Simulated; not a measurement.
# Phonons of CuPd under compression and expansion

CuPd, cubic, space group Pm3̄m (No. 221); a = 2.961 Å. Phonons computed with PBEsol in the unnamed code at this volume V and at 0.97 and 1.03 V.

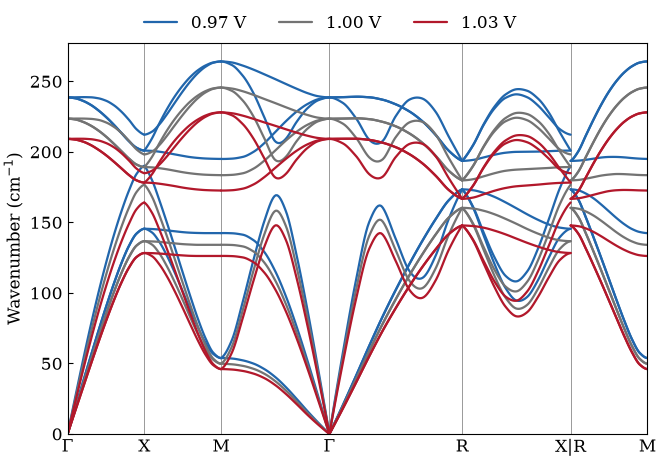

From 97 to 103 % of the volume the highest frequency goes from 264 cm⁻¹ to 228 cm⁻¹. Every branch softens as the crystal expands.

Wall times in the study that this comes from, which may hold more runs than are used here (unnamed code, PBEsol, CuPd, 2 atoms, cutoff 420 eV), all on 4 threads of Arm Neoverse V1, shared host:

| run | k-mesh | q-mesh | runs | wall time |
| --- | --- | --- | --- | --- |
| SCF | 6×6×6 | – | 1 | 0.5 s |
| cell relaxation | 14×14×14 | – | 1 | 3.8 s |
| cell relaxation | 16×16×16 | – | 1 | 4.5 s |
| DFPT phonons | 16×16×16 | – | 1 | 21 s |
| DFPT phonons | 16×16×16 | 4×4×4 | 3 | 11 min each |
| SCF | 16×16×16 | – | 2 | 1.6 s each |
